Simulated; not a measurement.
**BN: random packings**

This session takes BN and sets out to see where random packings of this composition relax to.

Program: an electronic-structure code. Level of theory: DFT PBE+D3(BJ), scalar-relativistic, plane waves, PAW. These are calculated values, not measurements.

2 further runs of the same task are left out: 2 set aside as unsound or not needed.

## 1. Starting point

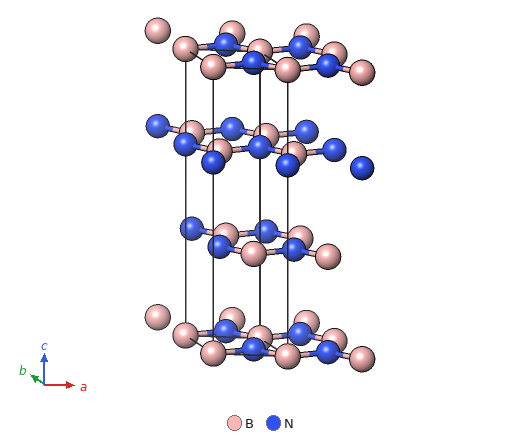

Start, viewed slightly off an axis; boron pink, nitrogen blue. 2×2×1 cells are drawn. Atoms on the faces are drawn again on the opposite ones. The cell drawn here is the conventional one.

Structure file:

```xyz
2
Lattice="1.2531 0.7235 3.2949 -1.2531 0.7235 3.2949 0.0000 -1.4469 3.2949" Properties=species:S:1:pos:R:3 pbc="T T T"
B     0.0000    0.0000    9.8816
N     0.0000    0.0000    3.2890
```

It goes back to an entry of the Materials Project, which need not be the stable form.

This cell was relaxed beforehand with the same method: volume 8.96 Å³/atom, gap on the mesh 4.24 eV.

Reference energy of this cell: -542.6869 eV (2 atoms, 12×12×12 mesh, zero smearing).

## 2. Cell: atoms packed at random at 1.25 times the crystal's volume

5 B, 5 N were thrown into a skewed cell at random, at 1.25 times a reference volume of the solid, and pushed apart as soft spheres.

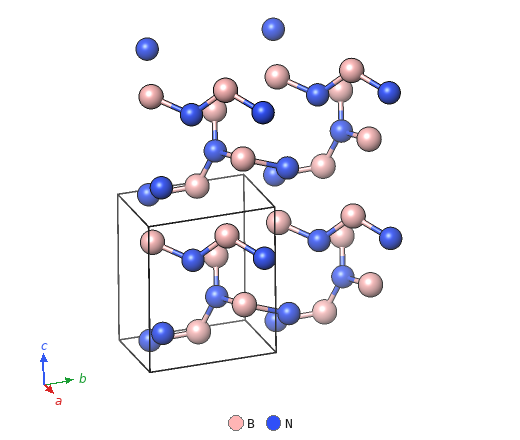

The starting cell, seen slightly off an axis (boron pink, nitrogen blue). 1×2×2 cells are drawn; atoms on the faces stand again on the opposite ones.

## 3. Relaxing on a coarse mesh

A cheap relaxation: coarse mesh, no symmetry, loose thresholds.

input.yaml reads:

```yaml
crystal:
  lattice:
    - [4.825836, -0.106444, -0.107955]
    - [-0.106444, 4.537763, 0.221814]
    - [-0.107955, 0.221814, 5.130567]
  atoms:
    - { symbol: B, position: [0.6362165025, 0.8407664198, 0.2695570163] }
    - { symbol: B, position: [0.2189082288, 0.5756747085, 0.0268286621] }
    - { symbol: B, position: [0.73104932, 0.6855953067, 0.7839332732] }
    - { symbol: B, position: [0.1804506101, 0.7287292432, 0.5188430353] }
    - { symbol: B, position: [0.443843468, 0.1652374042, 0.7465732199] }
    - { symbol: "N", position: [0.6102303143, 0.4434378408, 0.6222334523] }
    - { symbol: "N", position: [0.3206858111, 0.6985707113, 0.2741082449] }
    - { symbol: "N", position: [0.9450920082, 0.9289531127, 0.6448877163] }
    - { symbol: "N", position: [0.148510582, 0.2092317666, 0.0013826376] }
    - { symbol: "N", position: [0.6328700549, 0.1934380814, 0.1594721813] }
  symmetry: { detect: false }
basis:
  ecutwfc: 420
kpoints:
  mp_grid: { grid: [2, 2, 2], shift: [0.5, 0.5, 0.5] }
hamiltonian:
  xc: pbe
  dispersion: d3bj
scf:
  occupations: { method: gaussian, width: 0.1 }
  lower_state_search: "off"
output:
  forces: true
  stress: true
  eigenvalues: true
relax:
  adjacent_minimum: "off"
  f_tol: 0.04
  max_steps: 70
  cell: { stress_tol: 0.3 }
```

The run is started by

```bash
dft run input.yaml --threads 2 --pin off --max-ram 4096MiB --backend cpu --events-out ev --progress --plain --runs-dir out
```

What it wrote:

```text
Warning: RAYON_NUM_THREADS=2 ignored (pool sized by the plan → 2); use --threads N
Engine: dft, aarch64-unknown-linux-gnu
Pseudopotentials: kind: paw
Pseudopotential: B, paw, valence charge 3, recommended cutoff 420 eV (normal), B.paw
Pseudopotential: N, paw, valence charge 5, recommended cutoff 420 eV (normal), N.paw
Functional definition: PBE
  parameter kappa = 0.804
  parameter beta = 0.06672455060314922
  exchange = pbe_x(kappa = kappa, mu = beta*pi^2/3)
  correlation = pbe_c(beta = beta)
Crystal: 10 atoms, lattice volume = 112.008 Å³
Basis set: ecut = 420 eV, 2193 PW (Γ), exchange–correlation on 72×64×72 points (8 copies of the dense FFT grid, shifted against one another)
Bands: 30, of which v1, the nominal top of the filled ones, is band 20 counted from 1 (19 counted from 0)
Symmetry: 1 space group operations
k-points: 4 of 8 (time reversal used)
Non-local potential: B, projectors of the file, l = 0: 2, l = 1: 2, l = 2: 1
Non-local potential: N, projectors of the file, l = 0: 2, l = 1: 2, l = 2: 1
PAW form: soft (Blöchl's): semilocal exchange-correlation on the pseudo side does not see the compensation charge
PAW one-centre angular grid: B, 110 points (default); XC on 64 Gauss nodes
PAW one-centre angular grid: N, 110 points (default); XC on 64 Gauss nodes
Initial density: superposition of atomic densities (neutral atoms: chi_scale 0, normalization atom), corrected by the library's trained network
Initial wavefunctions: pseudopotential atomic-orbital guess
Functional: x = pbe(κ = 0.804, μ = 0.2195149727645171), c = pbe(β = 0.06672455060314922)
SCF iter   1: F=—  HF=-2686.707366 eV  |F-HF|=—  |Δ(HF+E_count)|=         —  Δρ=1.82e-2  dr2=3.66e-1  ethr=1.77e-3  ⟨swp⟩=6.0  Hψ=547  notcnv=0
preconditioner: auto → Resta (q_TF=auto, 2.298 Å⁻¹)  ε∞=6.4  [insulator: Δε(μ)=0.292 eV  Ē_g=9.558 eV  σ=0.100 eV  W_gap=0.96  n_scr=22 (ndim 8)  ℏωp=22.2 eV  f_vac=0.012  D(μ)=0.82/eV (n_scr^D=0)  ε∞_Penn≈6.4]
SCF iter   2: F=—  HF=-2686.696268 eV  |F-HF|=—  |Δ(HF+E_count)|=   1.11e-2  Δρ=1.77e-2  dr2=4.31e-1  ethr=9.15e-4  ⟨swp⟩=2.0  Hψ=182  notcnv=0  defer=7
preconditioner: auto → LDOS  [insulator: Δε(μ)=0.280 eV  Ē_g=9.586 eV  σ=0.100 eV  W_gap=0.95  n_scr=22 (ndim 8)  ℏωp=22.2 eV  f_vac=0.012  D(μ)=1.10/eV (n_scr^D=4)  ε∞_Penn≈6.4  β→1.0]
SCF iter   3: F=—  HF=-2686.653033 eV  |F-HF|=—  |Δ(HF+E_count)|=   4.32e-2  Δρ=2.82e-3  dr2=6.78e-3  ethr=9.15e-4  ⟨swp⟩=2.0  Hψ=121  notcnv=0  defer=7
SCF iter   4: F=—  HF=-2686.653558 eV  |F-HF|=—  |Δ(HF+E_count)|=   5.25e-4  Δρ=6.80e-4  dr2=4.96e-4  ethr=1.70e-5  ⟨swp⟩=2.0  Hψ=149  notcnv=0  defer=7
SCF iter   5: F=—  HF=-2686.653671 eV  |F-HF|=—  |Δ(HF+E_count)|=   1.13e-4  Δρ=2.51e-4  dr2=6.98e-5  ethr=1.24e-6  ⟨swp⟩=2.5  Hψ=190  notcnv=0  defer=7
SCF iter   6: F=—  HF=-2686.653701 eV  |F-HF|=—  |Δ(HF+E_count)|=   2.98e-5  Δρ=7.48e-5  dr2=6.29e-6  ethr=1.75e-7  ⟨swp⟩=2.8  Hψ=195  notcnv=0  defer=7
SCF iter   7: F=—  HF=-2686.653703 eV  |F-HF|=—  |Δ(HF+E_count)|=   2.15e-6  Δρ=1.74e-5  dr2=2.79e-7  ethr=1.57e-8  ⟨swp⟩=2.5  Hψ=183  notcnv=0  defer=7
SCF iter   8: F=-2686.653704 eV  HF=-2686.653704 eV  |F-HF|=1.35e-9  |Δ(HF+E_count)|=   1.65e-7  Δρ=5.30e-6  dr2=2.72e-8  ethr=2.50e-10  ⟨swp⟩=9.0  Hψ=523  notcnv=0
SCF 1 converged in 8 iterations: F = -2686.653704 eV  dr2 = 2.72e-8
relax step   1: F+E_penalty+E_count = -2686.65370364 eV  Δ(F+E_penalty+E_count) = +0.000e0 eV  max|allowed force component| = 5.483e0 eV/Å  Δτ_max = 0.0000 Å  P = -34.027 GPa  Ω = 112.008 Å³  (8 SCF iters, dr2 threshold 1.00e-7 eV, accepted)
[... from here on, the SCF cycles and remarks between the steps are left out, and one step in 5 is shown ...]
relax step   2: F+E_penalty+E_count = -2692.27430859 eV  Δ(F+E_penalty+E_count) = -5.621e0 eV  max|allowed force component| = 4.139e0 eV/Å  Δτ_max = 0.1691 Å  P = -22.844 GPa  Ω = 100.062 Å³  energy of the carried Pulay correction = +3.850e-2 eV  (7 SCF iters, dr2 threshold 1.00e-6 eV, accepted)
relax step   5: F+E_penalty+E_count = -2699.03415830 eV  Δ(F+E_penalty+E_count) = -1.666e0 eV  max|allowed force component| = 2.057e0 eV/Å  Δτ_max = 0.1953 Å  P = +2.472 GPa  Ω = 93.640 Å³  energy of the carried Pulay correction = +6.105e-2 eV  (9 SCF iters, dr2 threshold 1.00e-6 eV, accepted)
relax step  10: F+E_penalty+E_count = -2701.71768012 eV  Δ(F+E_penalty+E_count) = -2.170e-1 eV  max|allowed force component| = 1.800e0 eV/Å  Δτ_max = 0.1941 Å  P = -1.023 GPa  Ω = 88.101 Å³  energy of the carried Pulay correction = +8.168e-2 eV  (8 SCF iters, dr2 threshold 1.00e-6 eV, accepted)
relax step  15: F+E_penalty+E_count = -2702.33596513 eV  Δ(F+E_penalty+E_count) = -2.473e-2 eV  max|allowed force component| = 6.542e-1 eV/Å  Δτ_max = 0.0487 Å  P = +0.206 GPa  Ω = 85.920 Å³  energy of the carried Pulay correction = +9.011e-2 eV  (9 SCF iters, accepted)
relax step  20: F+E_penalty+E_count = -2702.39585569 eV  Δ(F+E_penalty+E_count) = -1.922e-2 eV  max|allowed force component| = 4.962e-1 eV/Å  Δτ_max = 0.0477 Å  P = +0.234 GPa  Ω = 85.654 Å³  energy of the carried Pulay correction = +9.116e-2 eV  (6 SCF iters, dr2 threshold 1.00e-6 eV, accepted)
relax step  25: F+E_penalty+E_count = -2703.00618345 eV  Δ(F+E_penalty+E_count) = -1.812e-1 eV  max|allowed force component| = 1.888e0 eV/Å  Δτ_max = 0.1650 Å  P = +2.053 GPa  Ω = 84.805 Å³  energy of the carried Pulay correction = +9.450e-2 eV  (6 SCF iters, dr2 threshold 1.00e-6 eV, accepted)
relax step  30: F+E_penalty+E_count = -2703.35940198 eV  Δ(F+E_penalty+E_count) = -3.716e-2 eV  max|allowed force component| = 5.377e-1 eV/Å  Δτ_max = 0.1500 Å  P = +0.025 GPa  Ω = 84.816 Å³  energy of the carried Pulay correction = +9.446e-2 eV  (8 SCF iters, dr2 threshold 1.00e-6 eV, accepted)
relax step  35: F+E_penalty+E_count = -2703.59822906 eV  Δ(F+E_penalty+E_count) = +2.099e-1 eV  max|allowed force component| = 2.999e0 eV/Å  Δτ_max = 0.1945 Å  P = +3.435 GPa  Ω = 80.126 Å³  energy of the carried Pulay correction = +1.135e-1 eV  (8 SCF iters, dr2 threshold 1.00e-6 eV, rejected (line search))
relax step  40: F+E_penalty+E_count = -2704.11959387 eV  Δ(F+E_penalty+E_count) = -2.677e-2 eV  max|allowed force component| = 3.119e-1 eV/Å  Δτ_max = 0.0750 Å  P = +0.722 GPa  Ω = 79.306 Å³  energy of the carried Pulay correction = +1.169e-1 eV  (6 SCF iters, dr2 threshold 1.00e-6 eV, accepted)
relax step  45: F+E_penalty+E_count = -2703.90471939 eV  Δ(F+E_penalty+E_count) = +7.161e-1 eV  max|allowed force component| = 2.417e0 eV/Å  Δτ_max = 0.1663 Å  P = +18.358 GPa  Ω = 75.840 Å³  energy of the carried Pulay correction = +1.317e-1 eV  (8 SCF iters, dr2 threshold 1.00e-6 eV, rejected (line search))
relax step  50: F+E_penalty+E_count = -2705.00007602 eV  Δ(F+E_penalty+E_count) = +1.214e-1 eV  max|allowed force component| = 2.881e0 eV/Å  Δτ_max = 0.1296 Å  P = +0.541 GPa  Ω = 81.606 Å³  energy of the carried Pulay correction = +1.074e-1 eV  (7 SCF iters, dr2 threshold 1.00e-6 eV, rejected (line search))
relax step  55: F+E_penalty+E_count = -2705.45739544 eV  Δ(F+E_penalty+E_count) = -6.059e-2 eV  max|allowed force component| = 2.809e-1 eV/Å  Δτ_max = 0.0481 Å  P = -0.470 GPa  Ω = 85.336 Å³  energy of the carried Pulay correction = +9.241e-2 eV  (7 SCF iters, dr2 threshold 1.00e-6 eV, accepted)
relax step  60: F+E_penalty+E_count = -2706.04506663 eV  Δ(F+E_penalty+E_count) = -8.945e-2 eV  max|allowed force component| = 6.738e-1 eV/Å  Δτ_max = 0.0686 Å  P = -1.148 GPa  Ω = 75.903 Å³  energy of the carried Pulay correction = +1.314e-1 eV  (7 SCF iters, dr2 threshold 1.00e-6 eV, accepted)
relax step  65: F+E_penalty+E_count = -2706.11880748 eV  Δ(F+E_penalty+E_count) = -1.169e-3 eV  max|allowed force component| = 6.551e-2 eV/Å  Δτ_max = 0.0079 Å  P = -0.009 GPa  Ω = 76.025 Å³  energy of the carried Pulay correction = +1.309e-1 eV  (5 SCF iters, dr2 threshold 6.71e-7 eV, accepted)
relax step  70: F+E_penalty+E_count = -2706.22253649 eV  Δ(F+E_penalty+E_count) = -3.585e-2 eV  max|allowed force component| = 5.799e-1 eV/Å  Δτ_max = 0.0934 Å  P = +1.121 GPa  Ω = 72.858 Å³  energy of the carried Pulay correction = +1.448e-1 eV  (10 SCF iters, accepted)
Step failed. What follows is not a result of the run: it is the report of the last solve that finished, which converged after 10 SCF iterations.
Free energy (F): -2706.222536 eV
Harris-Foulkes:  -2706.222536 eV  (|F-HF|=3.60e-10)
Internal energy: -2706.222536 eV  (E = F + TS)
E sigma→0 (E₀):  -2706.222536 eV
Fermi energy:    9.926650 eV
--- Per-component energies (eV) ---
  E_band       = 6.462201
  E_kinetic    = 918.621883
  E_local      = -1370.959630  (includes V_loc(G=0)·N_el)
  E_nonlocal   = 287.254208
  E_hartree    = 429.388952
  E_xc         = -463.393913
  E_vxc        = -575.576718  (∫ρ·V_xc dr)
  E_paw        = -1031.690727  (= ΣΔE_a)
  E_vpaw       = -111.657073  (= ΣTr[D̂ρ^β])
  E_aug_tail   = 0.001567  (compensation charges beyond the density's cutoff)
  E_ewald      = -1473.720104
  E_disp       = -1.724771  (pairwise vdW)
  E_smearing   = -0.000000  (= −TS)
  E_closure    = 0.000000  (closes the sum)
  Σ components = -2706.222536   (vs F -2706.222536, Δ=0.00e0)
--- Forces (eV/Å), atoms counted from 1 ---
  atom   1  B      0.09393715    -0.09328427     0.07636888
  atom   2  B     -0.08584809     0.09089006    -0.05186681
  atom   3  B     -0.23827438    -0.15686323     0.09337150
  atom   4  B     -0.01788454     0.07028627    -0.12237677
  atom   5  B      0.16886239     0.44557767    -0.38631051
  atom   6  N     -0.27742552     0.24382226    -0.30128749
  atom   7  N      0.11706398     0.00608131     0.28869071
  atom   8  N     -0.08468471    -0.07815375     0.19269874
  atom   9  N      0.27950110    -0.57987997     0.26090310
  atom  10  N      0.04475422     0.05152547    -0.05017872
  max |Σ_I F_I| component: 1.26e-5 eV/Å
--- Stress (GPa, compression-positive) ---
       -0.313939       0.627932       1.134180
        0.627896       0.218910      -1.026372
        1.134193      -1.026390       1.304855
  P = ⅓ Tr σ = 0.4033 GPa (4.033 kbar)
--- Band table (eV) ---
[... 4 lines left out ...]
End of that report.
Error: variable-cell relaxation did not converge after 70 steps: max|allowed force component| = 5.80e-1 eV/Å (threshold 4.0e-2), largest principal stress residual = 2.86e0 GPa on the free part of the cell (threshold 3.0e-1). Raise `relax.max_steps` over both its present limit and 70, loosen the thresholds, or start from a cell closer to the target (`relax.cell.p_target` or `relax.cell.sigma_target`). Where this run's directory can be resumed (`checkpoint.write`), a resume goes on for up to `relax.max_steps` more
```

It took 75 s on 2 threads of Arm Neoverse V2, shared host; peak memory 0.32 GiB.

Step by step, one in 3:

```
step  energy from step 1 (eV/cell)  largest force component (eV/Å)  pressure (GPa)  volume (Å³)
   1                        0.0000                          5.4826          -34.03       112.01
   4                      -10.7148                          2.7357            4.44        93.03
   7                      -14.2703                          1.5125           -0.39        91.53
  10                      -15.0640                          1.8000           -1.02        88.10
  13                      -15.6575                          0.4348            0.33        85.94
  16                      -15.7006                          0.1698           -0.26        85.96
  19                      -15.7229                          0.3126            0.02        85.68
  22                      -15.8553                          0.8940           -0.58        86.25
  25                      -16.3525                          1.8882            2.05        84.80
  28                      -16.6220                          0.6313           -1.62        85.22
  31                      -16.7579                          0.3165           -0.95        84.54
  34                      -17.1544                          1.0448            0.23        80.99
  37                      -17.3617                          0.6427           -1.04        80.32
  40                      -17.4659                          0.3119            0.72        79.31
  43                      -17.8429                          1.0270           -1.29        78.65
  46                      -18.1383                          0.4805            2.24        77.96
  49                      -18.4678                          1.2133           -2.47        82.25
  52                      -18.6721                          0.5102            1.60        82.83
  55                      -18.8037                          0.2809           -0.47        85.34
  58                      -19.0365                          0.7848           -0.40        82.47
 61x                      -19.1632                          2.5860           -0.46        76.08
  64                      -19.4639                          0.1036            0.11        76.06
  67                      -19.4786                          0.1331           -0.13        75.09
  70                      -19.5688                          0.5799            1.12        72.86
```

Step 1 is the start. 10 steps were tried and not accepted (marked x). After 70 steps the program gave up without meeting its thresholds.

| input's cell | before | last step | change |
| --- | --- | --- | --- |
| a (Å) | 4.828 | 2.720 | -43.7 % |
| b (Å) | 4.544 | 4.666 | +2.7 % |
| c (Å) | 5.136 | 6.414 | +24.9 % |
| α (°) | 84.70 | 94.79 | +10.08° |
| β (°) | 92.54 | 110.83 | +18.29° |
| γ (°) | 92.67 | 103.18 | +10.51° |
| volume (Å³/atom) | 11.20 | 7.29 | -35.0 % |

The largest move, 1.52 Å, apart from the change of the cell, is shared by several atoms, N6 among them.

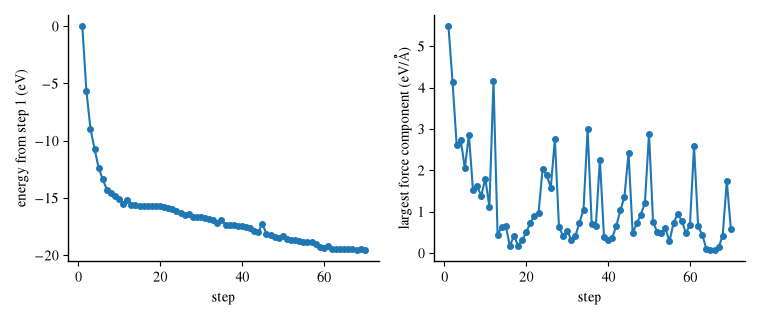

How energy and force went from step to step.

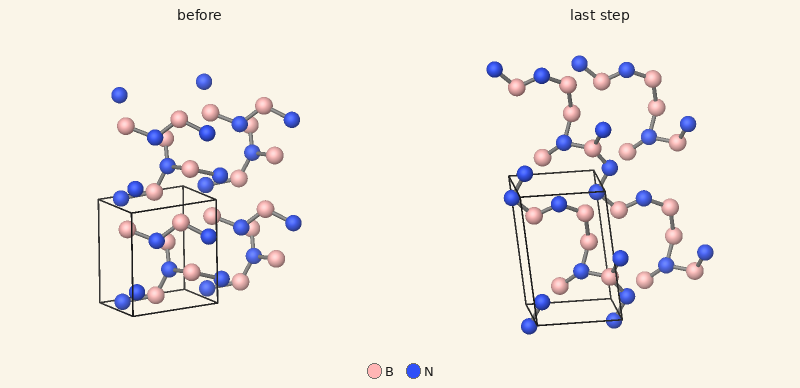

Before and after, at one scale, seen slightly off an axis. 1×2×2 cells are drawn; atoms on the faces stand again on the opposite ones.

(Continued in part 2 of 2.)
